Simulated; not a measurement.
**Zr3TiO8: properties of a relaxed candidate**

Aim: for this structure of Zr3TiO8, compute bands, density of states and charges, tighten the relaxation and compute its phonons.

Program: an electronic-structure code. Level of theory: DFT PBE, scalar-relativistic, plane waves, PAW. These are calculated values, not measurements.

## 1. Starting point

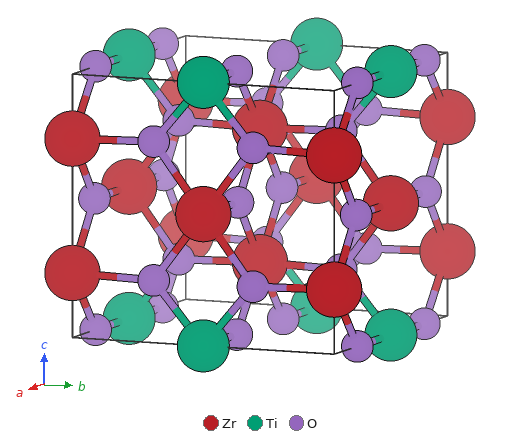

Start, viewed slightly off an axis; zirconium red, titanium teal, oxygen purple. Atoms on the faces are drawn again on the opposite ones. The cell drawn here is the conventional one.

As a file:

```
Zr Ti O
1.0
     3.41415   -3.42275    0.00000
     3.41415    3.42275    0.00000
     0.00000    0.00000    6.39065
Zr Ti O
3 1 8
Direct
  0.50000 0.50000 0.50000
  0.00000 0.00000 0.24510
  0.00000 0.00000 0.75490
  0.50000 0.50000 0.00000
  0.31039 0.68961 0.23658
  0.31039 0.68961 0.76342
  0.79556 0.79556 0.00000
  0.80591 0.80591 0.50000
  0.20444 0.20444 0.00000
  0.19409 0.19409 0.50000
  0.68961 0.31039 0.23658
  0.68961 0.31039 0.76342
```

It is the end of an earlier relaxation with the same method, from a generated guess; it needn't be the stable form of this composition. At a tolerance of 0.02 Å it has space group Cmmm (No. 65); it has 12.45 Å³/atom, an uncorrected energy of -3.27 eV/atom over the elements.

## 2. Bands, states and charges

The input, input.yaml:

```yaml
crystal:
  lattice:
    - [3.4141523478, -3.4227451963, 0.0]
    - [3.4141523478, 3.4227451963, 0.0]
    - [0.0, 0.0, 6.3906477599]
  atoms:
    - { symbol: Zr, position: [0.5, 0.5, 0.5] }
    - { symbol: Zr, position: [0.0, 0.0, 0.2450962793] }
    - { symbol: Zr, position: [0.0, 0.0, 0.7549037207] }
    - { symbol: Ti, position: [0.5, 0.5, 0.0] }
    - { symbol: O, position: [0.3103877154, 0.6896122846, 0.236577923] }
    - { symbol: O, position: [0.3103877154, 0.6896122846, 0.763422077] }
    - { symbol: O, position: [0.7955635539, 0.7955635539, 0.0] }
    - { symbol: O, position: [0.8059116048, 0.8059116048, 0.5] }
    - { symbol: O, position: [0.2044364461, 0.2044364461, 0.0] }
    - { symbol: O, position: [0.1940883952, 0.1940883952, 0.5] }
    - { symbol: O, position: [0.6896122846, 0.3103877154, 0.236577923] }
    - { symbol: O, position: [0.6896122846, 0.3103877154, 0.763422077] }
basis:
  ecutwfc: 420
kpoints:
  mp_grid: { grid: [6, 6, 4] }
  band_path:
    path:
      - [[0.0, 0.0, 0.0], [-0.5, 0.5, 0.0], [-0.49874632, 0.50125368, 0.0]]
      - [[0.49874632, 0.49874632, 0.0], [0.0, 0.0, 0.0], [0.0, 0.0, 0.5], [0.49874632, 0.49874632, 0.5]]
      - [[-0.49874632, 0.50125368, 0.5], [-0.5, 0.5, 0.5], [-0.5, 0.5, 0.0]]
      - [[0.0, 0.0, 0.0], [0.0, 0.5, 0.0], [0.0, 0.5, 0.5], [0.0, 0.0, 0.5], [-0.5, 0.5, 0.5]]
    npoints: 10
hamiltonian:
  xc: pbe
scf:
  occupations: { method: gaussian, width: 0.02 }
  n_extra_bands: 30
output:
  forces: true
  stress: true
  eigenvalues: true
  populations: true
  dos: { projected: true, de: 0.02, nscf_kmesh: { grid: [9, 9, 6] } }
  bader: false
  write_density: true
  write_potential: true
  elf: true
  volumetric_format: npy
```

Command:

```sh
> dft run input.yaml --threads 1 --pin off --max-ram 2560MiB --backend cpu --events-out ev --progress --plain --runs-dir out
```

What it wrote:

```text
Warning: RAYON_NUM_THREADS=1 ignored (pool sized by the plan → 1); use --threads N
scf.n_extra_bands = 30 over 48 filled bands (N_el = 96.0): the run solves 78 bands
Engine: dft, aarch64-unknown-linux-gnu
Pseudopotentials: kind: paw
Pseudopotential: Zr, paw, valence charge 12, recommended cutoff 420 eV (normal), Zr.paw
Pseudopotential: Ti, paw, valence charge 12, recommended cutoff 420 eV (normal), Ti.paw
Pseudopotential: O, paw, valence charge 6, recommended cutoff 420 eV (normal), O.paw
Functional definition: PBE
  parameter kappa = 0.804
  parameter beta = 0.06672455060314922
  exchange = pbe_x(kappa = kappa, mu = beta*pi^2/3)
  correlation = pbe_c(beta = beta)
Crystal: 12 atoms, lattice volume = 149.359 Å³
Basis set: ecut = 420 eV, 2905 PW (Γ), exchange–correlation on 72×72×90 points (8 copies of the dense FFT grid, shifted against one another)
Bands: 78, of which v1, the nominal top of the filled ones, is band 48 counted from 1 (47 counted from 0)
Symmetry: 8 space group operations
Space group: Cmmm (ITA 65), of the structure as read, at distance tolerance 5.3e-5 Å
k-points: 39 of 144
Non-local potential: Zr, projectors of the file, l = 0: 3, l = 1: 2, l = 2: 2, l = 3: 2
Non-local potential: Ti, projectors of the file, l = 0: 3, l = 1: 2, l = 2: 3, l = 3: 1
Non-local potential: O, projectors of the file, l = 0: 2, l = 1: 2, l = 2: 1
PAW form: soft (Blöchl's): semilocal exchange-correlation on the pseudo side does not see the compensation charge
PAW one-centre angular grid: Zr, 590 points (default); XC on 64 Gauss nodes
PAW one-centre angular grid: Ti, 590 points (default); XC on 64 Gauss nodes
PAW one-centre angular grid: O, 110 points (default); XC on 64 Gauss nodes
Initial density: superposition of atomic densities (neutral atoms: chi_scale 0, normalization atom), corrected by the library's trained network
Initial wavefunctions: pseudopotential atomic-orbital guess
Functional: x = pbe(κ = 0.804, μ = 0.2195149727645171), c = pbe(β = 0.06672455060314922)
SCF iter   1: F=—  HF=-19610.112898 eV  |F-HF|=—  |Δ(HF+E_count)|=         —  Δρ=2.38e-3  dr2=6.72e-3  ethr=1.77e-3  ⟨swp⟩=5.1  Hψ=11478  notcnv=0  defer=436
preconditioner: auto → Resta (q_TF=auto, 2.535 Å⁻¹)  ε∞=3.3  [insulator: Δε(μ)=2.560 eV  Ē_g=18.270 eV  σ=0.020 eV  W_gap=1.00  n_scr=36 (ndim 8)  ℏωp=27.5 eV  f_vac=0.027  D(μ)=0.00/eV (n_scr^D=0)  ε∞_Penn≈3.3]
SCF iter   2: F=—  HF=-19610.112243 eV  |F-HF|=—  |Δ(HF+E_count)|=   6.56e-4  Δρ=1.19e-3  dr2=1.22e-3  ethr=7.00e-6  ⟨swp⟩=2.0  Hψ=5552  notcnv=0  defer=946
SCF iter   3: F=—  HF=-19610.112512 eV  |F-HF|=—  |Δ(HF+E_count)|=   2.69e-4  Δρ=5.63e-4  dr2=3.65e-4  ethr=1.27e-6  ⟨swp⟩=2.0  Hψ=3202  notcnv=0  defer=946
SCF iter   4: F=—  HF=-19610.112631 eV  |F-HF|=—  |Δ(HF+E_count)|=   1.18e-4  Δρ=2.47e-4  dr2=1.15e-4  ethr=3.81e-7  ⟨swp⟩=2.0  Hψ=4024  notcnv=0  defer=946
SCF iter   5: F=—  HF=-19610.112623 eV  |F-HF|=—  |Δ(HF+E_count)|=   7.19e-6  Δρ=8.28e-5  dr2=8.19e-6  ethr=1.19e-7  ⟨swp⟩=2.1  Hψ=3500  notcnv=0  defer=946
SCF iter   6: F=—  HF=-19610.112632 eV  |F-HF|=—  |Δ(HF+E_count)|=   9.03e-6  Δρ=3.73e-5  dr2=1.74e-6  ethr=8.53e-9  ⟨swp⟩=2.0  Hψ=3264  notcnv=0  defer=946
SCF iter   7: F=—  HF=-19610.112633 eV  |F-HF|=—  |Δ(HF+E_count)|=   1.73e-7  Δρ=1.08e-5  dr2=1.20e-7  ethr=1.82e-9  ⟨swp⟩=2.0  Hψ=3280  notcnv=0  defer=946
SCF iter   8: F=-19610.112633 eV  HF=-19610.112633 eV  |F-HF|=1.49e-8  |Δ(HF+E_count)|=   1.13e-7  Δρ=3.82e-6  dr2=1.54e-8  ethr=1.04e-10  ⟨swp⟩=13.2  Hψ=20017  notcnv=0
SCF 1 converged in 8 iterations: F = -19610.112633 eV  dr2 = 1.54e-8
NSCF: frozen V_eff on 114 k-points
NSCF: frozen V_eff on 100 k-points
SCF converged after 8 iterations
Free energy (F): -19610.112633 eV
Harris-Foulkes:  -19610.112633 eV  (|F-HF|=1.49e-8)
Internal energy: -19610.112633 eV  (E = F + TS)
E sigma→0 (E₀):  -19610.112633 eV
Fermi energy:    10.150938 eV
--- Per-component energies (eV) ---
  E_band       = -595.156622
  E_kinetic    = 2677.021070
  E_local      = -5808.005099  (includes V_loc(G=0)·N_el)
  E_nonlocal   = 611.290122
  E_hartree    = 2033.155449
  E_xc         = -1178.700334
  E_vxc        = -1455.355984  (∫ρ·V_xc dr)
  E_paw        = -11166.570387  (= ΣΔE_a)
  E_vpaw       = -686.437930  (= ΣTr[D̂ρ^β])
  E_aug_tail   = 0.020052  (compensation charges beyond the density's cutoff)
  E_ewald      = -6778.323506
  E_smearing   = -0.000000  (= −TS)
  E_closure    = 0.000000  (closes the sum)
  Σ components = -19610.112633   (vs F -19610.112633, Δ=0.00e0)
--- Forces (eV/Å), atoms counted from 1 ---
  atom   1  Zr     0.00000000     0.00000000     0.00000000
  atom   2  Zr     0.00000000    -0.00000000    -0.00689697
  atom   3  Zr    -0.00000000     0.00000000     0.00689697
  atom   4  Ti    -0.00000000     0.00000000     0.00000000
  atom   5  O     -0.00000000     0.00215510     0.00095997
  atom   6  O     -0.00000000     0.00215510    -0.00095997
  atom   7  O      0.00369138     0.00000000    -0.00000000
  atom   8  O     -0.00149382     0.00000000     0.00000000
  atom   9  O     -0.00369138    -0.00000000     0.00000000
  atom  10  O      0.00149382    -0.00000000     0.00000000
  atom  11  O      0.00000000    -0.00215510     0.00095997
  atom  12  O      0.00000000    -0.00215510    -0.00095997
  max |Σ_I F_I| component: 5.64e-18 eV/Å
--- Stress (GPa, compression-positive) ---
        0.013228      -0.000000      -0.000000
       -0.000000       0.006328      -0.000000
       -0.000000      -0.000000      -0.029626
  P = ⅓ Tr σ = -0.0034 GPa (-0.034 kbar)
--- Band table (eV; the first three rows and the last of 39) ---
  k-point 0: bands = ["-47.9843", "-38.9741", "-38.8775", "-38.8157", "-24.2475", "-24.1848", "-24.1731", "-17.6279", "-17.3260", "-17.2350", "-17.1864", "-17.0011", "-16.9639", "-16.9301", "-16.8841", "-16.7041", "-8.5108", "-7.9361", "-7.6707", "-7.3721", "-7.2858", "-7.0547", "-6.7853", "-6.7485", "3.7872", "3.9253", "4.5984", "4.8784", "5.0860", "5.2736", "5.3449", "5.7059", "5.7347", "5.8435", "5.8772", "6.3058", "6.6673", "6.8898", "6.9190", "6.9995", "7.1409", "7.3007", "7.6139", "8.0699", "8.1010", "8.3173", "8.3958", "8.8744", "11.4794", "11.7255", "11.8366", "12.1167", "12.8874", "13.2726", "13.3415", "13.6025", "13.8744", "13.9993", "14.2316", "14.3040", "14.9871", "15.2559", "15.4868", "16.6445", "17.2312", "17.7966", "17.8200", "18.3705", "18.8366", "19.0431", "19.7575", "20.3231", "20.6684", "22.7051", "23.3769", "23.4831", "23.8632", "23.8643"]
  k-point 1: bands = ["-47.9843", "-38.9739", "-38.8691", "-38.8245", "-24.2456", "-24.1847", "-24.1731", "-17.5064", "-17.3024", "-17.2314", "-17.1951", "-17.0172", "-16.9854", "-16.9132", "-16.8956", "-16.8524", "-8.3357", "-7.8189", "-7.5389", "-7.4797", "-7.2975", "-7.1325", "-6.8874", "-6.8638", "4.0185", "4.0957", "4.7521", "4.8484", "5.1408", "5.2073", "5.3367", "5.5737", "5.5838", "5.5963", "5.9015", "6.0793", "6.7493", "6.9222", "7.0323", "7.1945", "7.3001", "7.6176", "7.6606", "7.6656", "7.9746", "8.0937", "8.2471", "8.7870", "11.6261", "11.6394", "11.9146", "12.2781", "12.9573", "13.1061", "13.2317", "13.7668", "13.7729", "13.9222", "13.9815", "14.5182", "15.1040", "15.1325", "15.8334", "16.7797", "17.1733", "17.5441", "17.5710", "18.1983", "18.5862", "19.5696", "19.7717", "20.4911", "21.7263", "22.7830", "22.8875", "23.0655", "23.2972", "23.9575"]
  k-point 2: bands = ["-47.9843", "-38.9737", "-38.8534", "-38.8405", "-24.2437", "-24.1847", "-24.1731", "-17.2738", "-17.2418", "-17.2275", "-17.1911", "-17.1560", "-17.0401", "-17.0002", "-16.9053", "-16.9031", "-7.9668", "-7.8615", "-7.6445", "-7.2739", "-7.2185", "-7.2148", "-7.1723", "-6.9930", "4.3914", "4.5697", "4.5747", "4.7859", "5.0330", "5.1798", "5.2226", "5.3476", "5.4827", "5.4862", "5.9945", "6.2446", "6.6367", "6.7888", "7.1616", "7.3493", "7.4262", "7.4401", "7.6091", "7.8370", "7.8875", "7.9211", "8.2145", "8.5683", "11.5563", "11.7221", "11.9990", "12.4850", "12.9771", "13.0255", "13.2464", "13.5142", "13.6643", "13.6687", "14.3495", "14.6620", "14.8506", "15.2537", "16.3690", "16.8811", "16.9835", "17.3039", "17.3899", "18.1333", "18.2512", "19.2848", "20.8392", "21.5810", "21.9680", "21.9755", "22.7943", "22.9800", "23.0251", "23.4428"]
  k-point 38: bands = ["-47.9843", "-38.9723", "-38.8532", "-38.8414", "-24.2435", "-24.1856", "-24.1742", "-17.2980", "-17.2507", "-17.2279", "-17.2007", "-17.1541", "-17.0464", "-17.0091", "-16.8953", "-16.8937", "-7.7582", "-7.7153", "-7.6505", "-7.3489", "-7.2900", "-7.2674", "-7.2302", "-7.0445", "4.4650", "4.5012", "4.5572", "4.7114", "4.7886", "4.8346", "5.0058", "5.0671", "6.3874", "6.4562", "6.4896", "6.6675", "6.8854", "7.1487", "7.1907", "7.1960", "7.2712", "7.4172", "7.4797", "7.5064", "7.5414", "7.8669", "7.9473", "7.9769", "11.7201", "11.8193", "12.0593", "12.5800", "13.1649", "13.3252", "13.4123", "13.6310", "13.6510", "13.6524", "13.8933", "13.9280", "14.9937", "15.0633", "17.0248", "17.0338", "17.3463", "17.4134", "17.7745", "17.7998", "18.9171", "19.2216", "19.8572", "20.1889", "20.9917", "21.2880", "21.6196", "22.2256", "22.5139", "22.7788"]
--- Löwdin populations: 12 sites ---
  site symbol       q [e]
     0     Zr     10.5155
     1     Zr     10.5295
     2     Zr     10.5295
     3     Ti     10.5876
     4      O      6.6858
     5      O      6.6858
     6      O      6.6708
     7      O      6.6834
     8      O      6.6708
     9      O      6.6834
    10      O      6.6858
    11      O      6.6858
  spilling = 0.004027 (of n_electrons = 96.000000)
```

It took 2.6 min on 1 thread of Arm Neoverse V2, shared host; peak memory 0.94 GiB.

Per atom:

```
atom  Löwdin electrons
 Zr1             10.52
 Zr2             10.53
 Zr3             10.53
 Ti4             10.59
  O5              6.69
  O6              6.69
  O7              6.67
  O8              6.68
  O9              6.67
 O10              6.68
 O11              6.69
 O12              6.69
```

The Löwdin counts miss 0.39 of the 96 electrons, which the atomic orbitals do not span, so they are no charges.

bands.tsv at the labelled points (eV, zero at the valence-band top; the bands nearest the gap):

```
point  band 45  band 46  band 47  band 48  band 49  band 50  band 51  band 52
    Γ    -0.77    -0.56    -0.48     0.00     2.60     2.85     2.96     3.24
    Y    -0.95    -0.89    -0.57    -0.47     2.55     2.87     2.98     3.17
   C0    -0.95    -0.89    -0.57    -0.47     2.55     2.87     2.98     3.17
   Σ0    -0.95    -0.89    -0.57    -0.47     2.55     2.87     2.98     3.17
    Γ    -0.77    -0.56    -0.48     0.00     2.60     2.85     2.96     3.24
    Z    -0.99    -0.95    -0.66    -0.31     2.68     2.85     3.12     3.61
   A0    -1.33    -1.01    -0.93    -0.90     2.85     2.94     3.18     3.71
   E0    -1.33    -1.01    -0.93    -0.90     2.85     2.94     3.18     3.71
    T    -1.33    -1.01    -0.93    -0.90     2.85     2.94     3.18     3.71
    Y    -0.95    -0.89    -0.57    -0.47     2.55     2.87     2.98     3.17
    Γ    -0.77    -0.56    -0.48     0.00     2.60     2.85     2.96     3.24
    S    -1.04    -0.90    -0.66    -0.60     2.56     2.77     2.88     3.99
    R    -0.83    -0.78    -0.61    -0.61     2.89     2.89     3.16     4.08
    Z    -0.99    -0.95    -0.66    -0.31     2.68     2.85     3.12     3.61
    T    -1.33    -1.01    -0.93    -0.90     2.85     2.94     3.18     3.71
```

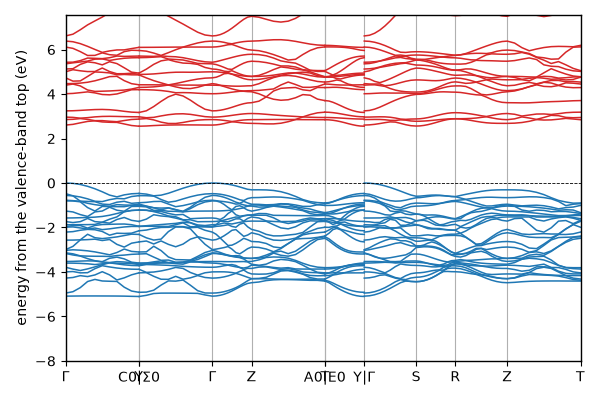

Bands along the path; filled bands blue, empty bands red. Deeper bands lie below the window drawn.

Counts of states by energy window (eV from the valence-band top), total and by projection:

```
from  to  total  Zr 4d  Ti 3d   O 2p
  -5  -4   6.53   1.40   0.33   4.42
  -4  -3  12.40   2.09   0.88   8.94
  -3  -2   8.98   0.81   0.37   7.34
  -2  -1  13.57   0.82   0.33  12.00
  -1   0   6.44   0.17   0.05   6.10
   0   1   0.01   0.00   0.00   0.01
   1   2   0.00   0.00   0.00   0.00
   2   3   4.95   0.58   3.72   0.55
   3   4   2.91   1.30   1.13   0.36
   4   5   9.08   6.90   0.67   1.19
   5   6   9.65   5.62   1.53   1.89
   6   7   1.47   0.52   0.42   0.36
   7   8   2.79   1.28   0.02   0.27
```

Below -5 eV lie 48 or so more states.

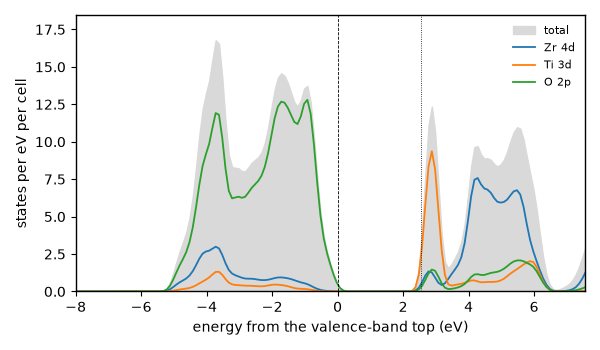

Total and projected density of states, smoothed over about 0.40 eV. The dotted line marks the lowest empty level found on the path.

Axes a, b and c in the maps are those of this run's conventional cell (a, b, c = 6.828, 6.845, 6.391 Å).

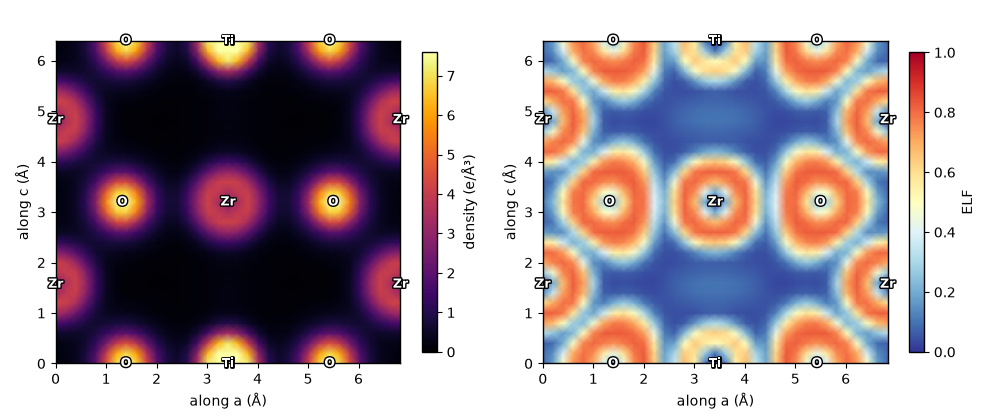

Density (left) and ELF (right) in a lattice plane of the grid's cell (edges 6.83 and 6.39 Å, at 0.000 of the third edge), which holds Zr and Ti and O. Only atoms in the plane are labelled; the density scale stops at 7.59 e/Å³. Both are smooth fields of the valence electrons: close to the nuclei they are not physical.

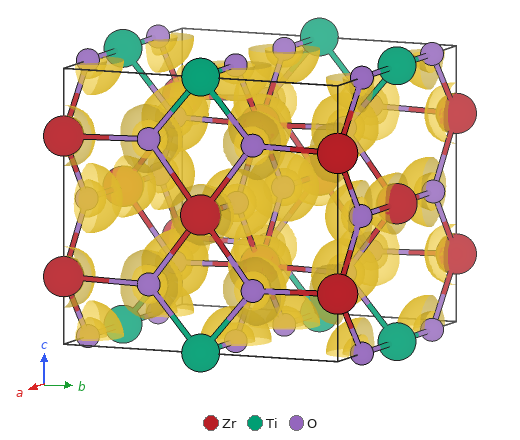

Surface of ELF = 0.77, drawn in one cell.

Maxima of ELF outside the ion cores: 0.83 in the shell around O, 0.6 Å from O.

## 3. Variant: hubbard.sites [{species: Zr, l: d, u_eff: 4.0}], hubbard.double_counting fll

Changes to input.yaml since step 2:

```diff
@@ -22,24 +22,10 @@
   mp_grid: { grid: [6, 6, 4] }
-  band_path:
-    path:
-      - [[0.0, 0.0, 0.0], [-0.5, 0.5, 0.0], [-0.49874632, 0.50125368, 0.0]]
-      - [[0.49874632, 0.49874632, 0.0], [0.0, 0.0, 0.0], [0.0, 0.0, 0.5], [0.49874632, 0.49874632, 0.5]]
-      - [[-0.49874632, 0.50125368, 0.5], [-0.5, 0.5, 0.5], [-0.5, 0.5, 0.0]]
-      - [[0.0, 0.0, 0.0], [0.0, 0.5, 0.0], [0.0, 0.5, 0.5], [0.0, 0.0, 0.5], [-0.5, 0.5, 0.5]]
-    npoints: 10
 hamiltonian:
   xc: pbe
+  hubbard: { sites: [{ species: Zr, l: d, u_eff: 4.0 }], double_counting: fll }
 scf:
   occupations: { method: gaussian, width: 0.02 }
-  n_extra_bands: 30
 output:
   forces: true
+  eigenvalues: true
   stress: true
-  eigenvalues: true
-  populations: true
-  dos: { projected: true, de: 0.02, nscf_kmesh: { grid: [9, 9, 6] } }
-  bader: false
-  write_density: true
-  write_potential: true
-  elf: true
-  volumetric_format: npy
```

Command:

```sh
> dft run input.yaml --threads 1 --pin off --max-ram 2560MiB --backend cpu --events-out ev --progress --plain --runs-dir out
```

What it wrote (excerpt; [...] marks lines left out):

```text
Warning: RAYON_NUM_THREADS=1 ignored (pool sized by the plan → 1); use --threads N
Zr: projections on atomic orbitals take those of the free atom [Ar 3d10] 4s2 4p6 4d2 5s2, of charge +0.00 (hamiltonian.pseudopotentials.projection_atoms); the dataset's partial waves leave at most 4.4e-6 of an orbital's norm unspanned inside its sphere
[...]
  atom   5  O      0.00000000    -0.11571367    -0.12435148
  atom   6  O     -0.00000000    -0.11571367     0.12435148
  atom   7  O     -0.23084975     0.00000000     0.00000000
  atom   8  O      0.04260333     0.00000000    -0.00000000
[...]
--- Stress (GPa, compression-positive) ---
        2.034002      -0.000000      -0.000000
       -0.000000       2.754809      -0.000000
       -0.000000      -0.000000       4.865175
  P = ⅓ Tr σ = 3.2180 GPa (32.180 kbar)
--- Band table (eV; the first three rows and the last of 39) ---
[...]
Occupation matrices written to <dir>
```

Run time: 38 s. Hardware: 1 thread of Arm Neoverse V2, shared host; peak memory 0.8 GiB.

| run | ending | energy change | pressure (GPa) | gap (eV) | force (eV/Å) | cycles | time |
| --- | --- | --- | --- | --- | --- | --- | --- |
| step 2 | converged | 0 | 0.0 | 2.55 | 0.01 | 8 | 2.6 min |
| variant | converged | +802.1 meV/atom (U changed: no physical gain or loss) | 3.2 | 2.58 | 0.23 | 11 | 38 s |

Changing the Hubbard U moves the energy by +802.1 meV/atom, and the pressure goes from 0.0 to 3.2 GPa, the gap on the mesh goes from 2.55 to 2.58 eV and the largest force goes from 0.01 to 0.23 eV/Å. The U term adds an energy of its own, so the shift says nothing about which run is better.

[end of part 1 of 4]
